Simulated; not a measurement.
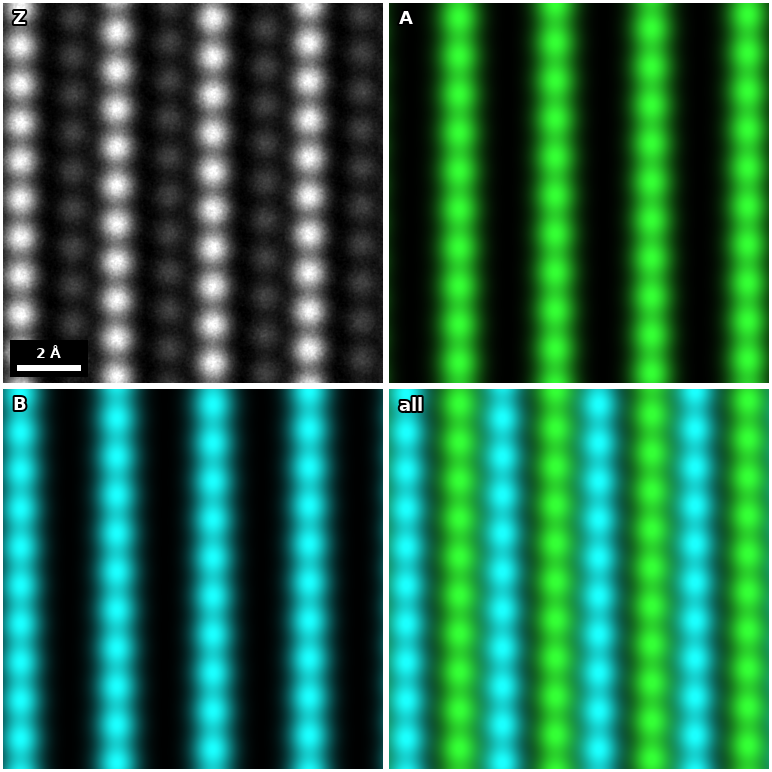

AsP (R3m, No. 160) along [101]. Panel Z: Simulated incoherent Z contrast: every atom adds Z^1.6 spread by a probe of 0.85 Å full width; channelling and multiple scattering are left out. The probe carries 15 % of its weight in a tail 2.5 times as wide. Shot noise was added. The other panels are simulated element maps (the number of atoms of one element along the beam, blurred by 1.1 Å; each on its own scale, no channelling); the last overlays them. Model: a calculation's starting geometry.

```
CELL_PARAMETERS angstrom
3.68526 0.00000 0.00000
-1.84263 3.19153 0.00000
0.00000 0.00000 9.97882
ATOMIC_POSITIONS crystal
P 0.00000 0.00000 0.22748
As 0.66667 0.33333 0.10586
P 0.66667 0.33333 0.56081
As 0.33333 0.66667 0.43919
P 0.33333 0.66667 0.89414
As 0.00000 0.00000 0.77252
```

Which element does each lettered map show?

Answer. A: P, B: As. The projected cell (1.21 × 3.07 Å, 98°) holds 2 columns: 1 of P and 1 of As. No column is shared by two of the mapped elements.

Time and hardware: the r2SCAN single point behind this (2 atoms in its input) was stopped at its time limit after 68 s of wall time on one thread (processor not recorded). The program was a development build.
